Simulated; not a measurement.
# S_Cd (+2) in a 54-atom cell of CdS (F-43m), part 2 of 2

How does the lattice of CdS (F-43m) respond to S_Cd at charge +2, and which states lie at the filling edge? The model is a cell of 54 host atoms with 1 Cd taken out and 1 S put in.

Plane-wave PAW DFT, r2SCAN; relaxation and single points of a defect supercell at fixed charge in a uniform background.

So far: The structure; Geometry, r2SCAN.

## 2. Geometry, r2SCAN (continued)

Level of this step: plane-wave PAW DFT, r2SCAN; relaxation of all atoms of a defect supercell at fixed charge in a uniform background; PAW set soft_1.

Relaxation path:

```csv
step,energy less that of the first step (eV),largest force component (eV/Å)
1,0.0000,1.5418
2,-0.8965,0.8994
3,-1.2214,0.2308
4,-1.2689,0.0909
5,-1.2788,0.1215
6,-1.3004,0.1786
7,-1.2811,0.5726
8,-1.3269,0.1994
9,-1.3659,0.3594
10,-1.3177,1.1749
11,-1.4100,0.3676
12,-1.4555,0.1372
13,-1.4581,0.5566
14,-1.4082,0.4794
15,-1.4990,0.1925
16,-1.5045,0.1547
17,-1.5087,0.0564
18,-1.5091,0.0427
19,-1.5102,0.0185
```

Relaxation steps 7, 10, 14 were tried and not accepted.

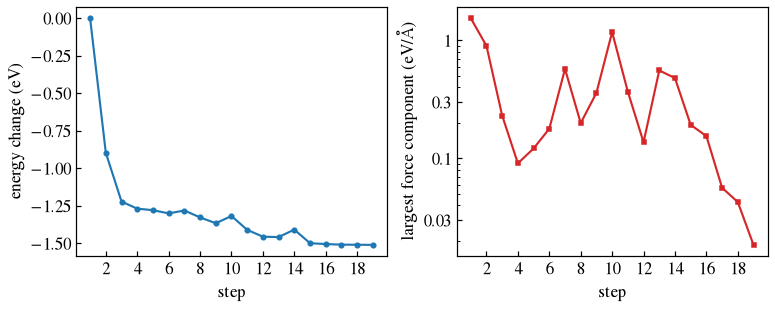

Energy and largest force along the relaxation.

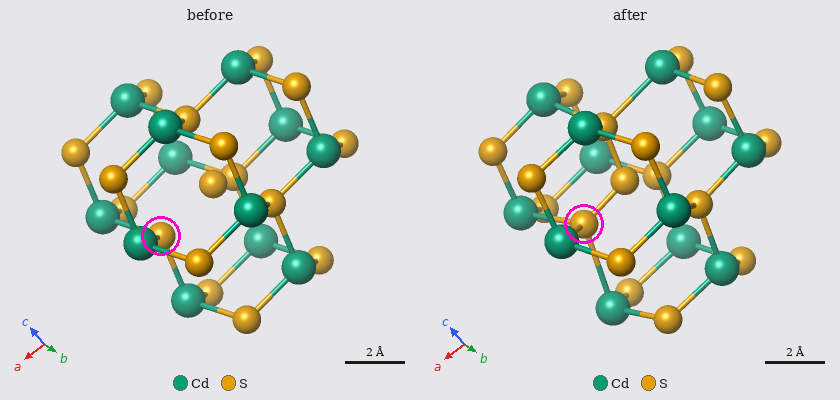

Before and after: the atoms that start within 5 Å of the centre. S40, which moves most, is ringed if it is among them.

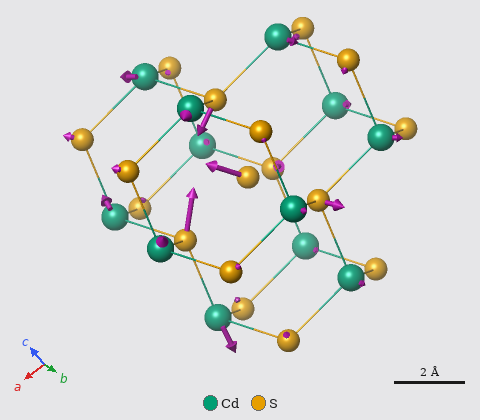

Displacements in the relaxation from the typed sites near the centre, exaggerated, the mean shift taken out; the longest in the cell stands for 0.43 Å.

The atoms that moved most (Å, from the sites as typed, ahead of the random displacement, the mean shift of all atoms taken out):

```csv
atom,dx,dy,dz,length
S40,0.299,0.024,-0.303,0.426
S47,0.090,0.390,-0.003,0.401
S24,-0.207,0.070,0.197,0.294
Cd9,-0.165,-0.184,0.158,0.294
S28,0.126,-0.131,0.114,0.215
Cd37,-0.168,0.096,-0.089,0.213
Cd5,-0.041,0.053,-0.179,0.192
Cd43,0.073,0.086,0.141,0.181
```

The largest force component ends at 0.0185 eV/Å, within the tolerance of 0.02 eV/Å. The energy fell by 1.51 eV, counted from the randomly displaced start.

Neighbours of S47 at the end:

```csv
atom,distance (Å)
S40,2.044
S24,2.076
S28,2.958
S22,3.000
Cd43,3.938
Cd11,3.951
Cd37,4.027
Cd5,4.029
```

Among the atoms that came to bonding distance: S24–S47 2.08 Å (from 2.55); S40–S47 2.04 Å (from 2.55).

## 3. Levels and charges at this geometry

Defect states can disperse in a cell of this size, so the energy is taken again at a 2×2×2 shifted mesh, on the relaxed structure. This run also reports how far each state near the gap is spread, and the spin density at the nuclei.

The sampling is now a 2×2×2 shifted mesh.

Contents of qp2_M2.point/input.yaml:

```yaml
crystal:
  checkpoint: "../qp2_M2.relax.run"
  host: checkpoint
total_charge: 2
basis:
  ecutwfc: 500
  xc_grid: 2
hamiltonian:
  xc: r2scan
  pseudopotentials: { kind: paw, paw: { folder: soft_1 } }
kpoints:
  mp_grid: { grid: [2, 2, 2], shift: [0.5, 0.5, 0.5] }
magnetization:
  spin_polarized: true
  initial_magnetization: 2
  spin_locking: { lock_magnetization: hard }
scf:
  occupations: { method: fermi_dirac, width: 0.01 }
  max_iter: 100
output:
  forces: true
  eigenvalues: true
  charged_corrections:
    epsilon: 6.49
    static_epsilon: 10.34
    defect_position: [0.666667, 0.333333, 0.666667]
  eigenstates: { localisation: true }
  populations: true
  efg: {}
checkpoint:
  read: "../qp2_M2.relax.run"
  write: "../qp2_M2.point.run"
  compress: false
  write_wavefunctions: false
  write_every: 100000
```

Command:

```bash
dft run input.yaml --threads 5 --pin off --max-ram 37683MiB --backend cuda --events-out ev --progress --plain --runs-dir out
```

Numbers of over 12 decimals in the logs are rounded to 6 here.

The log of the run:

```text
[...]
crystal.checkpoint: the structure is that of <dir>, a `relax` run, at its step 19: its result, under r2scan at a charge of 2 e; 54 atoms read, 0 with a starting moment; crystal.structure_sha256 for this input is
Cd: output.efg is read without spin–orbit coupling, which moves field gradients at and beside such atoms by some per cent and up to a factor of two; PAW files take it under magnetization.noncollinear and magnetization.spin_orbit
[...]
concurrent solve slots: 4 of 5 are kept, ahead of what memory takes: no pass of the eigensolver takes more rounds on 4
[...]
GPU FFT provider: cuFFT
GPU libraries: cuBLAS 13.8.2, cuFFT 12.4.0, cuSOLVER 12.3.4
Crystal: 54 atoms, lattice volume = 1371.338 Å³
Basis set: ecut = 500 eV, 34717 PW (Γ), exchange–correlation on 192×192×192 points (8 copies of the dense FFT grid, shifted against one another)
Bands: 413, of which v1, the nominal top of the filled ones, is band 343 counted from 1 (342 counted from 0)
Symmetry: 1 space group operations
[...]
k-points: 4 of 8 (time reversal used)
[...]
Stability of the state it starts from, as read at its close in the collinear treatment: not read, because the mixer in use, unlike msr1, does not test its closes by its own steps (another_mixer); its run was given moments
Starting moments: Σ|m| = 2 μB on 54 of 54 sites; this step starts from the density that it was given
[...]
GPU buffer pool allocated for 884736 grid points (all kernels)
[...]
SCF iter  15: F=-240389.835559 eV  HF=-240389.835559 eV  |F-HF|=1.76e-8  |Δ(HF+E_count)|=   1.02e-7  Δρ=4.73e-7 (↑4.73e-7 ↓4.52e-7)  dr2=1.03e-8  dr2_τ=8.76e-11  dr2_m=2.42e-10  M=2.000 μB ∫|m|=2.217 μB  ethr=4.22e-12  ⟨swp⟩=4.4  Hψ=9353  notcnv=0
SCF 1 converged in 15 iterations: F = -240389.835559 eV  dr2 = 1.03e-8
[...]
this state was not tested for a lower state beside it, because the mixer in use, unlike msr1, does not test its closes by its own steps (another_mixer; see scf.mixing.algorithm and scf.lower_state_search)
SCF converged after 15 iterations
Magnetization: 2.0000 μB (344.0000 up, 342.0000 down)
Absolute magnetization: 2.2184 μB (∫|ρ↑−ρ↓|, with the PAW one-centre terms)
[...]
Per-site moments (μB) at R_I (Å): [(0.000237369, 1.042364), (0.00374669, 1.039805), (0.000351663, 1.040844), [... 51 left out ...]
Free energy (F): -240389.835559 eV
[...]
Internal energy: -240389.835199 eV  (E = F + TS)
E sigma→0 (E₀):  -240389.835379 eV
Entropy (-TS):   -0.000360 eV (-0.007 meV/atom)
Fermi energy:    6.216747 (↑ 7.120900, ↓ 6.196163) eV
[...]
--- Forces (eV/Å), atoms counted from 1 ---
  atom   1  Cd     0.02240629     0.02960142     0.02268231
  atom   2  S     -0.02755179     0.01068513    -0.04018680
  [... 19 atoms left out ...]
  atom  22  S      0.03547242     0.02952202     0.02348972
  [... 1 atom left out ...]
  atom  24  S      0.04177429    -0.04058850    -0.00603076
  atom  25  Cd     0.00307836     0.01146058     0.03016923
  [... 2 atoms left out ...]
  atom  28  S     -0.04350200    -0.01255751    -0.05312506
  [... 11 atoms left out ...]
  atom  40  S     -0.02323878    -0.02262387     0.06413300
  atom  41  Cd    -0.01364347     0.04308778    -0.01304142
  [... 3 atoms left out ...]
  atom  45  Cd    -0.00407280    -0.00072484     0.06295735
  [... 1 atom left out ...]
  atom  47  S     -0.05885265    -0.04727882    -0.06690662
  [... 3 atoms left out ...]
  atom  51  Cd    -0.05609930     0.02022608     0.04989306
  [... 1 atom left out ...]
  atom  53  Cd     0.07394525     0.06088408     0.07399832
  [... 1 atom left out ...]
  max |Σ_I F_I| component: 1.29e-3 eV/Å
--- PAW observables at the nuclei: V_zz in 10²¹ V/m², potentials from the cell's mean, atoms counted from 1 ---
  [... 42 lines on atoms farther from the defect left out ...]
  atom  22  S  V_zz =    +9.635893   η = 0.0556   by run symmetry: allowed
            electrostatic potential = -1632.374585 V   contact ρ = 19870.816206 e/Å³   contact ρ_s (e/Å³): all electrons +1.275116, valence +1.161996
  [... 2 lines on atoms farther from the defect left out ...]
  atom  24  S  V_zz =   +22.223568   η = 0.1279   by run symmetry: allowed
[...]
atom  25  Cd V_zz =   +14.515158   η = 0.3993   by run symmetry: allowed
[...]
atom  28  S  V_zz =   +10.078897   η = 0.0604   by run symmetry: allowed
[...]
atom  40  S  V_zz =   +23.079993   η = 0.2398   by run symmetry: allowed
[...]
atom  41  Cd V_zz =    +1.730924   η = 0.9830   by run symmetry: allowed
[...]
atom  45  Cd V_zz =    -1.750313   η = 0.6659   by run symmetry: allowed
[...]
atom  47  S  V_zz =   -20.065619   η = 0.6534   by run symmetry: allowed
[...]
atom  51  Cd V_zz =    -2.643025   η = 0.6562   by run symmetry: allowed
[...]
atom  53  Cd V_zz =    +2.071721   η = 0.9374   by run symmetry: allowed
[...]
--- Charged-cell corrections in eV (Makov–Payne, q = +2.000 e, ε = 6.490 of the electrons, 10.340 with the ions) ---
[...]
E_corr1          = +1.153618  (monopole, q²α_M/2εL)
  F Makov-Payne    = n/a  (the rows are of the electrons' constant alone; dft place-levels tells what screens the charge)
[...]
--- Band table (eV; the first three rows and the last of 8) ---
[...]
[... further k-points left out ...]
--- Löwdin populations: 54 sites ---
  site symbol       q [e]    m [muB]
     0     Cd     18.6905     0.0000
     1      S      7.0779     0.0050
  [... 19 atoms left out ...]
    21      S      6.8182     0.5309
  [... 1 atom left out ...]
    23      S      6.4927     0.0993
    24     Cd     18.7111     0.0001
  [... 2 atoms left out ...]
    27      S      6.8095     0.5362
  [... 11 atoms left out ...]
    39      S      6.4646     0.0985
    40     Cd     18.6879    -0.0013
  [... 3 atoms left out ...]
    44     Cd     18.6907    -0.0006
  [... 1 atom left out ...]
    46      S      5.6249     0.3961
  [... 3 atoms left out ...]
    50     Cd     18.6913    -0.0005
  [... 1 atom left out ...]
    52     Cd     18.6875    -0.0011
  [... 1 atom left out ...]
  spilling = 0.006992 (of n_electrons = 686.000000)
```

Wall time 40 s (1 × NVIDIA H100 80GB HBM3 with 5 threads of AMD EPYC 7R13 (Zen 3), shared host); peak memory 3.8 GiB.

In the SCF lines HF is the Harris–Foulkes energy and dr2 the Hartree energy of the density residual, in eV; the loop may stop once dr2 is under the threshold and the program's other checks hold. Hψ counts applications of the Hamiltonian.

Under r2SCAN at a 2×2×2 shifted mesh the largest force component on this structure is 0.07 eV/Å.

States next to the filling edge at the first k-point, on the run's own zero (eigenstates.tsv). The participation number counts the atoms that a state is spread over, of 54; bands count from 0.

```csv
spin,band,energy (eV),occupation,participation,largest share on,share
down,336,5.659,1.00,30.6,S50,0.07
down,337,5.685,1.00,33.5,S8,0.06
down,338,5.804,1.00,35.7,S22,0.05
down,339,5.811,1.00,35.3,S46,0.04
down,340,6.122,1.00,32.2,S22,0.06
down,341,6.152,0.99,31.1,S10,0.05
down,342,6.240,0.01,8.6,S28,0.26
down,343,6.915,0.00,6.4,S47,0.28
down,344,8.167,0.00,30.8,S47,0.09
down,345,8.549,0.00,13.5,S47,0.17
down,346,9.227,0.00,8.3,S47,0.27
up,338,5.697,1.00,33.4,S14,0.08
up,339,5.770,1.00,36.0,S14,0.05
up,340,5.787,1.00,34.6,S46,0.05
up,341,6.038,1.00,16.6,S47,0.17
up,342,6.133,1.00,30.4,S10,0.05
up,343,6.150,1.00,30.5,S47,0.08
up,344,8.048,0.00,16.4,S47,0.16
up,345,8.433,0.00,20.8,S47,0.13
up,346,9.103,0.00,7.3,S47,0.29
up,347,9.429,0.00,48.8,Cd43,0.04
up,348,9.691,0.00,40.0,Cd9,0.06
```

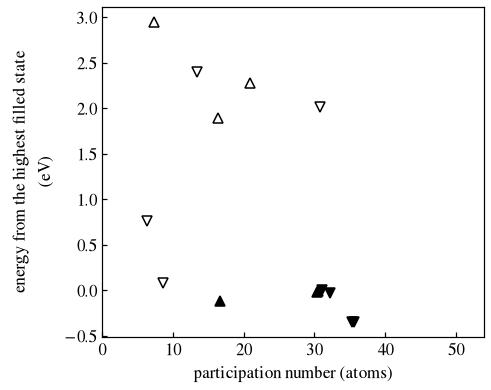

States next to the filling edge at the first k-point: energy against spread. Filled marks are occupied, open marks empty; triangles up and down are the spins.

Under r2SCAN at the first k-point of a 2×2×2 shifted mesh, the highest filled state is spin down, spread over 31 of 54 atoms, and the lowest empty one, 0.09 eV above it, is spin down, spread over 9 of 54 atoms.

Valence electrons by atom (Löwdin), nearest atoms first, with the excess over far atoms of the same element, which can also hold differences between inequivalent host sites (the log counts sites from 0):

```csv
atom,distance from the centre (Å),electrons,excess
S47,0.40,5.625,-1.456
S40,2.22,6.465,-0.616
S24,2.37,6.493,-0.588
S22,2.71,6.818,-0.262
S28,2.75,6.809,-0.271
Cd25,4.15,18.711,0.017
Cd45,4.20,18.691,-0.003
Cd53,4.20,18.688,-0.006
```

The largest moments in the atoms' spheres: S28 0.37, S22 0.37, S47 0.24, S34 0.06, S24 0.05, S40 0.05 μB.

Contact couplings A = (2/3) μ0 ge μB gN μN ρs / (2S h), for each element's most abundant magnetic isotope:

```csv
atom,isotope,distance from the centre (Å),contact spin density (e/Å³),A (MHz)
S47,33S,0.40,4.47,113.6
Cd41,111Cd,4.21,-0.854,60.2
Cd53,111Cd,4.20,-0.849,59.9
Cd45,111Cd,4.20,-0.665,46.9
Cd29,111Cd,4.24,-0.644,45.5
Cd51,111Cd,4.20,-0.634,44.7
Cd35,111Cd,4.25,-0.611,43.1
S22,33S,2.71,1.28,32.5
S28,33S,2.75,1.23,31.4
Cd39,111Cd,7.17,-0.220,15.5
```

From the caveats of place-levels on the r2SCAN run of this state at a 2×2×2 shifted mesh, each cut to its opening words:

- charge +2 (2 μB): it parts from the run that its charge is read beside by 2 carriers, of which the mean alone is read, by its potential at epsilon 6.49, taken for that of held [...]
- charge +2 (2 μB): its alignment with the host at atomic sites is doubtful: the mean over the far sites moves by -0.1381 eV from their farther parts to their nearer, more than [...]
- charge +2 (2 μB): flagged: stability check not made

## 4. Summary of results

```
charge                                                                 : +2
total moment                                                           : 2.00 μB, locked in the input
energy over the lowest state of this charge, uncorrected               : 0.26 eV
energy gained in the first finished relaxation of this state as set up : 1.51 eV, from the randomly displaced start
largest displacement from the ideal sites                              : 0.43 Å
neighbours of S47                                                      : S 2.04, S 2.08, S 2.96, S 3.00, Cd 3.94, Cd 3.95 Å
move of S47 off its site                                               : 0.40 Å
highest filled state at the first k-point                              : spin down, spread over 31 of 54 atoms
lowest empty state at the first k-point                                : 0.09 eV above it, spin down, spread over 9 of 54 atoms
largest moment in an atom's sphere                                     : 0.37 μB on S28; 1 other comes within a tenth of that
largest contact hyperfine coupling                                     : 114 MHz (33S, S47)
```

**Reading.** At charge +2 the cell relaxes by 1.51 eV from its start (a figure that depends in part on that start) in its first finished relaxation; after the last one (r2SCAN) atoms stand up to 0.43 Å from the ideal sites; at the first k-point the highest filled state is spread over 31 of 54 atoms and the lowest empty one lies 0.09 eV above it. place-levels (r2SCAN) holds charge +2 at 0 μB (lowest) and 2 μB (0.22 eV over the lowest), and puts (+2/+1) at -0.09 eV above the valence top, with a gap of 1.54 eV. Another run of this charge, with another spin or start, lies 0.26 eV lower under r2SCAN at a 2×2×2 shifted mesh, so this is not the ground state. The energy fell by 1.510 eV from the randomly displaced start; against the sites as typed, S40 ends farthest off, by 0.43 Å, once the mean shift is taken out. What this leaves open: r2SCAN makes the gap too small and tends to spread out bound carriers; spin–orbit coupling, which can matter with heavy atoms, is left out.

[Logs are printed without paths, hosts, clocks, repeated set-up lines and the standing remarks that a program may print on its own settings, such as how far it seeks lower states.]

[Hosts, paths, dates, database ids (printed as entryN), source tags and the programs' standing remarks are cut or masked in the printed files.]

[A defect's name tells the site on which it was built; relaxed atoms can leave that site.]

[For some hosts the program warned that the k-mesh of the response run may be too coarse for force constants and the static dielectric constant; such warnings are not shown here.]
